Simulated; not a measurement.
# The antisite Ca_Mg (site 1) in CaMg3Si4O12 (C2) at charge 0

One charge state (0) of a antisite in CaMg3Si4O12 (C2), run in a cell of 80 host atoms with 1 Mg taken out and 1 Ca put in.

Program: an electronic-structure code. Level of theory: plane-wave PAW DFT, PBEsol; relaxation and single points of a defect supercell. Results are calculated unless marked as measured.

### 1. The structure

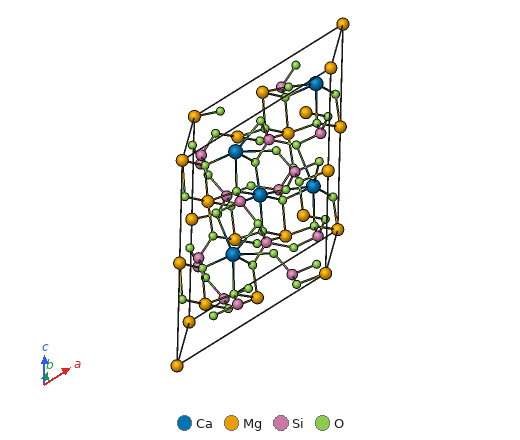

Start, viewed slightly off an axis; calcium blue, magnesium orange, silicon pink, oxygen green. Bonds to atoms that aren't drawn are left out. Some periodic images of atoms are drawn too.

The cell holds 80 atoms: 5 Ca, 11 Mg, 16 Si and 48 O. Its edges and angles: a = 10.321 Å, b = 9.607 Å, c = 13.176 Å, α = 51.0°, β = 61.9°, γ = 82.7°. It derives from CaMg3Si4O12 (space group C2). Nearest the centre at fractional (0.548, 0.452, 0.548): Ca12 at 0.00 Å, O64 at 2.02 Å, O60 at 2.02 Å, O35 at 2.07 Å, O38 at 2.07 Å, O46 at 2.16 Å, O43 at 2.16 Å, Mg6 at 3.11 Å.

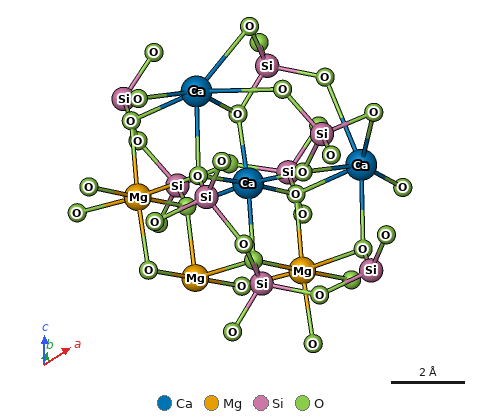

The atoms within 5 Å of the centre.

The host's dielectric constants go in as inputs: principal values (2.94, 2.96, 3.04) for the electrons alone, principal values (7.02, 8.02, 8.51) with the ions, from a response run on this crystal (DFPT, PBEsol) at that run's own cell.

The cell's shortest repeat is 9.6 Å.

### 2. Geometry, PBEsol

Each atom starts 0.05 Å or so off its site in a random direction: a symmetric start keeps its symmetry, and would miss off-centre moves and Jahn–Teller distortions. Forces are taken at one point at (¼, ¼, ¼).

File q0.relax/input.yaml:

```yaml
crystal:
  lattice:
    - [-1.56522574, 8.88673613, 5.01060885]
    - [8.16220748, 0.0, 5.06687067]
    - [9.72743322, 8.88673613, 0.05626182]
  atoms:
    - { symbol: Ca, position: [0.40057932, 0.09942068, 0.40057932] }
    - { symbol: Ca, position: [0.40057932, 0.09942068, 0.90057932] }
    - { symbol: Ca, position: [0.90057932, 0.59942068, 0.40057932] }
    - { symbol: Ca, position: [0.90057932, 0.59942068, 0.90057932] }
    - { symbol: Mg, position: [0.20434025, 0.29565975, 0.20434025] }
    - { symbol: Mg, position: [0.20434025, 0.29565975, 0.70434025] }
    - { symbol: Mg, position: [0.70434025, 0.79565975, 0.20434025] }
    - { symbol: Mg, position: [0.70434025, 0.79565975, 0.70434025] }
    - { symbol: Mg, position: [0.04814516, 0.95185484, 0.04814516] }
    - { symbol: Mg, position: [0.04814516, 0.95185484, 0.54814516] }
    - { symbol: Mg, position: [0.54814516, 0.45185484, 0.04814516] }
    - { symbol: Mg, position: [0.54814516, 0.45185484, 0.54814516] }
    - { symbol: Mg, position: [0.37229638, 0.62770362, 0.37229638] }
    - { symbol: Mg, position: [0.37229638, 0.62770362, 0.87229638] }
    - { symbol: Mg, position: [0.87229638, 0.12770362, 0.37229638] }
    - { symbol: Mg, position: [0.87229638, 0.12770362, 0.87229638] }
    - { symbol: Si, position: [0.14703778, 0.34875196, 0.44414835] }
    - { symbol: Si, position: [0.14703778, 0.34875196, 0.94414835] }
    - { symbol: Si, position: [0.64703778, 0.84875196, 0.44414835] }
    - { symbol: Si, position: [0.64703778, 0.84875196, 0.94414835] }
    - { symbol: Si, position: [0.44414835, 0.06006191, 0.14703778] }
    - { symbol: Si, position: [0.44414835, 0.06006191, 0.64703778] }
    - { symbol: Si, position: [0.94414835, 0.56006191, 0.14703778] }
    - { symbol: Si, position: [0.94414835, 0.56006191, 0.64703778] }
    - { symbol: Si, position: [0.10340743, 0.90791398, 0.30247224] }
    - { symbol: Si, position: [0.10340743, 0.90791398, 0.80247224] }
    - { symbol: Si, position: [0.60340743, 0.40791398, 0.30247224] }
    - { symbol: Si, position: [0.60340743, 0.40791398, 0.80247224] }
    - { symbol: Si, position: [0.30247224, 0.68620635, 0.10340743] }
    - { symbol: Si, position: [0.30247224, 0.68620635, 0.60340743] }
    - { symbol: Si, position: [0.80247224, 0.18620635, 0.10340743] }
    - { symbol: Si, position: [0.80247224, 0.18620635, 0.60340743] }
    - { symbol: O, position: [0.18391684, 0.2127018, 0.4063647] }
    - { symbol: O, position: [0.18391684, 0.2127018, 0.9063647] }
    - { symbol: O, position: [0.68391684, 0.7127018, 0.4063647] }
    - { symbol: O, position: [0.68391684, 0.7127018, 0.9063647] }
    - { symbol: O, position: [0.4063647, 0.19701666, 0.18391684] }
    - { symbol: O, position: [0.4063647, 0.19701666, 0.68391684] }
    - { symbol: O, position: [0.9063647, 0.69701666, 0.18391684] }
    - { symbol: O, position: [0.9063647, 0.69701666, 0.68391684] }
    - { symbol: O, position: [0.06554872, 0.04019463, 0.3446763] }
    - { symbol: O, position: [0.06554872, 0.04019463, 0.8446763] }
    - { symbol: O, position: [0.56554872, 0.54019463, 0.3446763] }
    - { symbol: O, position: [0.56554872, 0.54019463, 0.8446763] }
    - { symbol: O, position: [0.3446763, 0.54958035, 0.06554872] }
    - { symbol: O, position: [0.3446763, 0.54958035, 0.56554872] }
    - { symbol: O, position: [0.8446763, 0.04958035, 0.06554872] }
    - { symbol: O, position: [0.8446763, 0.04958035, 0.56554872] }
    - { symbol: O, position: [0.23958827, 0.37304052, 0.00408905] }
    - { symbol: O, position: [0.23958827, 0.37304052, 0.50408905] }
    - { symbol: O, position: [0.73958827, 0.87304052, 0.00408905] }
    - { symbol: O, position: [0.73958827, 0.87304052, 0.50408905] }
    - { symbol: O, position: [0.00408905, 0.38328216, 0.23958827] }
    - { symbol: O, position: [0.00408905, 0.38328216, 0.73958827] }
    - { symbol: O, position: [0.50408905, 0.88328216, 0.23958827] }
    - { symbol: O, position: [0.50408905, 0.88328216, 0.73958827] }
    - { symbol: O, position: [0.01344268, 0.90595329, 0.23249688] }
    - { symbol: O, position: [0.01344268, 0.90595329, 0.73249688] }
    - { symbol: O, position: [0.51344268, 0.40595329, 0.23249688] }
    - { symbol: O, position: [0.51344268, 0.40595329, 0.73249688] }
    - { symbol: O, position: [0.23249688, 0.84810715, 0.01344268] }
    - { symbol: O, position: [0.23249688, 0.84810715, 0.51344268] }
    - { symbol: O, position: [0.73249688, 0.34810715, 0.01344268] }
    - { symbol: O, position: [0.73249688, 0.34810715, 0.51344268] }
    - { symbol: O, position: [0.45978569, 0.79368823, 0.05974129] }
    - { symbol: O, position: [0.45978569, 0.79368823, 0.55974129] }
    - { symbol: O, position: [0.95978569, 0.29368823, 0.05974129] }
    - { symbol: O, position: [0.95978569, 0.29368823, 0.55974129] }
    - { symbol: O, position: [0.05974129, 0.68678478, 0.45978569] }
    - { symbol: O, position: [0.05974129, 0.68678478, 0.95978569] }
    - { symbol: O, position: [0.55974129, 0.18678478, 0.45978569] }
    - { symbol: O, position: [0.55974129, 0.18678478, 0.95978569] }
    - { symbol: O, position: [0.28693546, 0.96796815, 0.1809872] }
    - { symbol: O, position: [0.28693546, 0.96796815, 0.6809872] }
    - { symbol: O, position: [0.78693546, 0.46796815, 0.1809872] }
    - { symbol: O, position: [0.78693546, 0.46796815, 0.6809872] }
    - { symbol: O, position: [0.1809872, 0.56410919, 0.28693546] }
    - { symbol: O, position: [0.1809872, 0.56410919, 0.78693546] }
    - { symbol: O, position: [0.6809872, 0.06410919, 0.28693546] }
    - { symbol: O, position: [0.6809872, 0.06410919, 0.78693546] }
  supercell: [1, 1, 1]
  defects: [{ substitution: { at: 11, symbol: Ca } }]
basis:
  ecutwfc: 420
  xc_grid: 2
hamiltonian:
  xc: pbesol
kpoints:
  mp_grid: { grid: [1, 1, 1], shift: [0.25, 0.25, 0.25] }
scf:
  occupations: { method: fixed }
  max_iter: 60
output:
  forces: true
  charged_corrections:
    epsilon: [[2.95, 0.0, 0.03], [0.0, 2.96, 0.0], [0.03, 0.0, 3.03]]
    static_epsilon: [[8.32, 0.0, -0.49], [0.0, 8.02, 0.0], [-0.49, 0.0, 7.21]]
relax:
  f_tol: 0.02
  max_steps: 80
  random_displacement: { amplitude: 0.05, seed: 352 }
checkpoint:
  write: "../q0.relax.run"
  compress: false
  write_wavefunctions: true
  write_every: 100000
```

Run with:

```bash
> dft run input.yaml --threads 4 --pin off --max-ram 7536MiB --backend cpu --events-out ev --progress --plain --runs-dir out
```

Numbers of over 12 decimals in the logs are rounded to 6 here.

Output:

```text
[... repeated set-up lines and file paths are left out, and long positions are rounded to six places ...]
Engine: dft, aarch64-unknown-linux-gnu
Pseudopotentials: kind: paw
Pseudopotential: Ca, paw, valence charge 10, recommended cutoff 420 eV (normal), Ca.paw
Pseudopotential: Mg, paw, valence charge 10, recommended cutoff 420 eV (normal), Mg.paw
Pseudopotential: Si, paw, valence charge 4, recommended cutoff 420 eV (normal), Si.paw
Pseudopotential: O, paw, valence charge 6, recommended cutoff 420 eV (normal), O.paw
Functional definition: PBEsol
  exchange = pbesol_x
  correlation = pbesol_c
Crystal: 80 atoms, lattice volume = 867.851 Å³
Basis set: ecut = 420 eV, 16945 PW (Γ), exchange–correlation on 144×144×180 points (8 copies of the dense FFT grid, shifted against one another)
Bands: 336, of which v1, the nominal top of the filled ones, is band 256 counted from 1 (255 counted from 0)
Symmetry: 1 space group operations
k-points: 1
Non-local potential: Ca, projectors of the file, l = 0: 3, l = 1: 2, l = 2: 2
Non-local potential: Mg, projectors of the file, l = 0: 3, l = 1: 2, l = 2: 1
Non-local potential: Si, projectors of the file, l = 0: 2, l = 1: 2, l = 2: 2
Non-local potential: O, projectors of the file, l = 0: 2, l = 1: 2, l = 2: 1
PAW form: soft (Blöchl's): semilocal exchange-correlation on the pseudo side does not see the compensation charge
PAW frozen core: Ca, regenerated for the run's functional, and the local potential with it (the file was generated under x = pbe(κ = 0.804, μ = 0.219515), c = pbe(β = 0.066725))
PAW frozen core: Mg, regenerated for the run's functional, and the local potential with it (the file was generated under x = pbe(κ = 0.804, μ = 0.219515), c = pbe(β = 0.066725))
PAW frozen core: Si, regenerated for the run's functional, and the local potential with it (the file was generated under x = pbe(κ = 0.804, μ = 0.219515), c = pbe(β = 0.066725))
PAW frozen core: O, regenerated for the run's functional, and the local potential with it (the file was generated under x = pbe(κ = 0.804, μ = 0.219515), c = pbe(β = 0.066725))
PAW one-centre angular grid: Ca, 110 points (default); XC on 64 Gauss nodes
PAW one-centre angular grid: Mg, 110 points (default); XC on 64 Gauss nodes
PAW one-centre angular grid: Si, 110 points (default); XC on 64 Gauss nodes
PAW one-centre angular grid: O, 110 points (default); XC on 64 Gauss nodes
Initial density: superposition of atomic densities (neutral atoms: chi_scale 0, normalization atom), corrected by the library's trained network
Initial wavefunctions: pseudopotential atomic-orbital guess
Functional: x = pbesol(κ = 0.804, μ = 0.123457), c = pbesol(β = 0.046)
SCF iter   1: F=—  HF=-66974.420044 eV  |F-HF|=—  |Δ(HF+E_count)|=         —  Δρ=1.37e-2  dr2=1.27e0  ethr=1.77e-3  ⟨swp⟩=6.0  Hψ=1041  notcnv=0  defer=78
preconditioner: auto → Resta (q_TF=auto, 2.499 Å⁻¹)  ε∞=3.4  [insulator: Δε(μ)=4.811 eV  Ē_g=16.467 eV  n_scr=224 (ndim 8)  ℏωp=25.6 eV  f_vac=0.006  ε∞_Penn≈3.4]
SCF iter   2: F=—  HF=-66974.061515 eV  |F-HF|=—  |Δ(HF+E_count)|=   3.59e-1  Δρ=2.16e-3  dr2=2.04e-2  ethr=2.48e-4  ⟨swp⟩=2.0  Hψ=498  notcnv=0  defer=78
SCF iter   3: F=—  HF=-66974.060138 eV  |F-HF|=—  |Δ(HF+E_count)|=   1.38e-3  Δρ=1.05e-3  dr2=6.94e-3  ethr=3.99e-6  ⟨swp⟩=2.0  Hψ=471  notcnv=0  defer=78
SCF iter   4: F=—  HF=-66974.061658 eV  |F-HF|=—  |Δ(HF+E_count)|=   1.52e-3  Δρ=7.48e-4  dr2=3.77e-3  ethr=1.35e-6  ⟨swp⟩=2.0  Hψ=415  notcnv=0  defer=78
SCF iter   5: F=—  HF=-66974.061123 eV  |F-HF|=—  |Δ(HF+E_count)|=   5.36e-4  Δρ=1.51e-4  dr2=1.99e-4  ethr=7.36e-7  ⟨swp⟩=2.0  Hψ=409  notcnv=0  defer=78
SCF iter   6: F=—  HF=-66974.061157 eV  |F-HF|=—  |Δ(HF+E_count)|=   3.48e-5  Δρ=3.37e-5  dr2=1.05e-5  ethr=3.88e-8  ⟨swp⟩=2.0  Hψ=515  notcnv=0  defer=78
SCF iter   7: F=-66974.061161 eV  HF=-66974.061162 eV  |F-HF|=1.13e-6  |Δ(HF+E_count)|=   4.48e-6  Δρ=1.82e-5  dr2=2.32e-6  ethr=1.95e-9  ⟨swp⟩=4.0  Hψ=1008  notcnv=0
SCF 1 converged in 7 iterations: F = -66974.061161 eV  dr2 = 2.32e-6
  greatest PAW one-centre occupation: 1.000 electrons in one spin orbital (limit 2), on the Mg atom at site 8 (counted from 0), in its partial waves of l = 0
relax step   1: F+E_penalty+E_count = -66974.06116073 eV  Δ(F+E_penalty+E_count) = +0.000e0 eV  max|allowed force component| = 3.474e0 eV/Å  Δτ_max = 0.0000 Å  (7 SCF iters, dr2 threshold 1.00e-5 eV, accepted)
[... the SCF cycles and remarks between the steps are left out from here to the last step ...]
relax step   2: F+E_penalty+E_count = -66976.28953489 eV  Δ(F+E_penalty+E_count) = -2.228e0 eV  max|allowed force component| = 2.229e0 eV/Å  Δτ_max = 0.1173 Å  (6 SCF iters, dr2 threshold 1.00e-4 eV, accepted)
relax step   3: F+E_penalty+E_count = -66977.25049855 eV  Δ(F+E_penalty+E_count) = -9.610e-1 eV  max|allowed force component| = 1.628e-1 eV/Å  Δτ_max = 0.1066 Å  (6 SCF iters, dr2 threshold 1.00e-4 eV, accepted)
relax step   4: F+E_penalty+E_count = -66977.26904620 eV  Δ(F+E_penalty+E_count) = -1.855e-2 eV  max|allowed force component| = 1.431e-1 eV/Å  Δτ_max = 0.0538 Å  (7 SCF iters, dr2 threshold 1.66e-6 eV, accepted)
relax step   5: F+E_penalty+E_count = -66977.27524378 eV  Δ(F+E_penalty+E_count) = -6.198e-3 eV  max|allowed force component| = 1.520e-2 eV/Å  Δτ_max = 0.0131 Å  (6 SCF iters, dr2 threshold 1.28e-6 eV, accepted)
iter 1 solved again at ethr=5.50e-11 eV; its pass at ethr=3.10e-3 eV (dr2=2.82e-7 eV) is discarded
SCF iter   1: F=—  HF=-66977.275189 eV  |F-HF|=—  |Δ(HF+E_count)|=         —  Δρ=6.72e-6  dr2=2.86e-7  ethr=5.50e-11  ⟨swp⟩=1.0  Hψ=756  notcnv=0  defer=76
SCF iter   2: F=-66977.275244 eV  HF=-66977.275244 eV  |F-HF|=1.06e-8  |Δ(HF+E_count)|=   5.45e-5  Δρ=1.68e-6  dr2=2.74e-8  ethr=1.95e-11  ⟨swp⟩=3.0  Hψ=1068  notcnv=0
SCF 6 converged in 2 iterations: F = -66977.275244 eV  dr2 = 2.74e-8
relax step   6: F+E_penalty+E_count = -66977.27524393 eV  Δ(F+E_penalty+E_count) = -1.422e-7 eV  max|allowed force component| = 1.516e-2 eV/Å  Δτ_max = 0.0000 Å  (2 SCF iters, accepted)
NSCF: frozen V_eff on 1 k-points
the band table was solved once a step of the walk had ended and its energy, with any forces and stress, was formed, with the checks that follow a solve (1541 applications of the Hamiltonian). They found nothing against the state; [...]
SCF converged after 2 iterations
Free energy (F): -66977.275244 eV
Harris-Foulkes:  -66977.275244 eV  (|F-HF|=1.06e-8)
Internal energy: -66977.275244 eV  (E = F + TS)
E sigma→0 (E₀):  -66977.275244 eV
Fermi energy:    5.790237 eV
--- Per-component energies (eV) ---
  E_band       = -4538.154911
  E_kinetic    = 11507.137157
  E_local      = -38889.071880  (includes V_loc(G=0)·N_el)
  E_nonlocal   = 4085.393056
  E_hartree    = 13873.407784
  E_xc         = -5431.138669
  E_vxc        = -6583.948972  (∫ρ·V_xc dr)
  E_paw        = -22604.186645  (= ΣΔE_a)
  E_vpaw       = -2404.602231  (= ΣTr[D̂ρ^β])
  E_aug_tail   = 0.121353  (compensation charges beyond the density's cutoff)
  E_ewald      = -29522.377646
  E_core_change = 3.440247  (= ΣΔE_core)
  E_smearing   = -0.000000  (= −TS)
  E_closure    = 0.000000  (closes the sum)
  Σ components = -66977.275244   (vs F -66977.275244, Δ=0.00e0)
--- Forces (eV/Å), atoms counted from 1 ---
  atom   1  Ca    -0.00085775     0.00193222    -0.00348575
  atom   2  Ca     0.00125075    -0.00200992    -0.00934523
  [... 3 atoms left out ...]
  atom   6  Mg     0.00108869     0.00104554    -0.00810850
  atom   7  Mg     0.00193659     0.00171217     0.00724108
  [... 4 atoms left out ...]
  atom  12  Ca     0.00113395     0.00023146    -0.00015337
  atom  13  Mg    -0.00075799    -0.00084360     0.00117489
  [... 21 atoms left out ...]
  atom  35  O     -0.00250839     0.00215064    -0.00116188
  [... 2 atoms left out ...]
  atom  38  O      0.00244429     0.00478464     0.00226950
  [... 4 atoms left out ...]
  atom  43  O     -0.00063143     0.00262044    -0.00094870
  [... 2 atoms left out ...]
  atom  46  O      0.00111497     0.00298064    -0.00077177
  [... 13 atoms left out ...]
  atom  60  O     -0.00117145     0.00359326     0.00045238
  [... 3 atoms left out ...]
  atom  64  O      0.00111956     0.00142794     0.00020437
  [... 16 atoms left out ...]
  max |Σ_I F_I| component: 4.73e-5 eV/Å
--- Band table (eV) ---
  k-point 0: bands = ["-66.8070", "-66.7535", "-66.7535", "-66.7182", [... 328 left out ...] "16.8113", "16.8456", "16.9221", "16.9576"]
--- Relaxed structure (6 steps of the walk, 6 accepted, 0 SCFs on fresh bases) ---
  F+E_penalty+E_count = -66977.27524393 eV   max|allowed force component| = 1.516e-2 eV/Å
  atoms:
    - { symbol: Ca, position: [0.400628, 0.098791, 0.401000] }
    - { symbol: Ca, position: [0.392906, 0.093055, 0.911152] }
    [... 3 atoms left out ...]
    - { symbol: Mg, position: [0.199852, 0.293148, 0.706182] }
    - { symbol: Mg, position: [0.705875, 0.799925, 0.200165] }
    [... 4 atoms left out ...]
    - { symbol: Ca, position: [0.548218, 0.451222, 0.548597] }
    - { symbol: Mg, position: [0.368168, 0.631241, 0.368541] }
    [... 21 atoms left out ...]
    - { symbol: O, position: [0.700790, 0.729806, 0.393458] }
    [... 2 atoms left out ...]
    - { symbol: O, position: [0.393293, 0.175146, 0.701028] }
    [... 4 atoms left out ...]
    - { symbol: O, position: [0.564621, 0.551795, 0.330383] }
    [... 2 atoms left out ...]
    - { symbol: O, position: [0.329940, 0.552363, 0.564981] }
    [... 13 atoms left out ...]
    - { symbol: O, position: [0.502187, 0.397971, 0.751283] }
    [... 3 atoms left out ...]
    - { symbol: O, position: [0.750913, 0.347812, 0.502535] }
    [... 16 atoms left out ...]
```

Wall time 72 s (4 threads of Arm Neoverse V2, shared host); peak memory 2 GiB.

The steps of the relaxation:

| step | energy less that of the first step (eV) | largest force component (eV/Å) |
| --- | --- | --- |
| 1 | 0.0000 | 3.4744 |
| 2 | -2.2284 | 2.2286 |
| 3 | -3.1893 | 0.1628 |
| 4 | -3.2079 | 0.1431 |
| 5 | -3.2141 | 0.0152 |
| 6 | -3.2141 | 0.0152 |

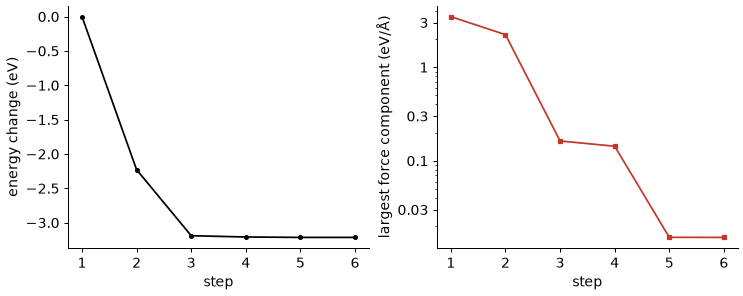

Energy and largest force along the relaxation.

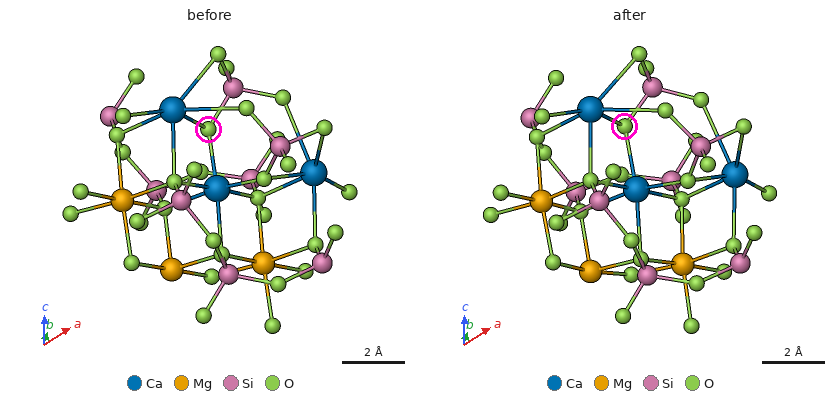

Before and after: the atoms that start within 5 Å of the centre. O60, which moves most, is ringed if it is among them.

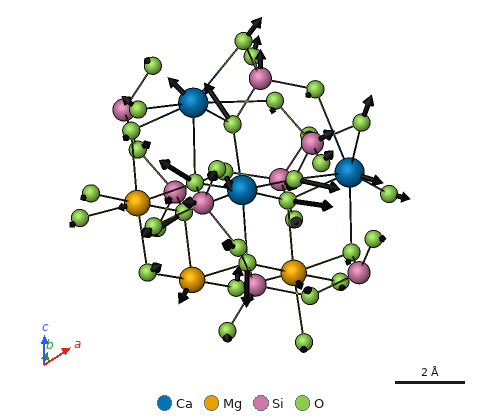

Displacements in the relaxation from the typed sites near the centre, exaggerated, the mean shift taken out; the longest in the cell stands for 0.18 Å.

The atoms that moved most (Å, from the sites as typed, ahead of the random displacement, the mean shift of all atoms taken out):

| atom | dx | dy | dz | length |
| --- | --- | --- | --- | --- |
| O60 | 0.137 | 0.064 | -0.093 | 0.177 |
| O35 | -0.011 | 0.033 | 0.174 | 0.177 |
| O64 | -0.136 | 0.064 | 0.093 | 0.177 |
| O38 | 0.010 | 0.033 | -0.172 | 0.176 |
| O46 | 0.042 | -0.138 | -0.057 | 0.155 |
| O43 | -0.042 | -0.138 | 0.057 | 0.155 |
| Ca3 | -0.065 | 0.023 | 0.067 | 0.096 |
| Ca2 | 0.064 | 0.023 | -0.067 | 0.096 |

The largest force component ends at 0.0152 eV/Å, within the tolerance of 0.02 eV/Å. The energy fell by 3.21 eV, counted from the randomly displaced start.

Neighbours of Ca12 at the end:

| atom | distance (Å) |
| --- | --- |
| O60 | 2.183 |
| O64 | 2.183 |
| O38 | 2.230 |
| O35 | 2.230 |
| O43 | 2.305 |
| O46 | 2.306 |
| Mg6 | 3.152 |
| Mg7 | 3.152 |
| Mg13 | 3.200 |

[end of part 1 of 2]

[Logs are printed without paths, hosts, clocks, repeated set-up lines and the standing remarks that a program may print on its own settings, such as how far it seeks lower states.]

[Hosts, paths, dates, database ids (printed as entryN), source tags and the programs' standing remarks are cut or masked in the printed files.]

[A defect's name tells the site on which it was built; relaxed atoms can leave that site.]

[For some hosts the program warned that the k-mesh of the response run may be too coarse for force constants and the static dielectric constant; such warnings are not shown here.]
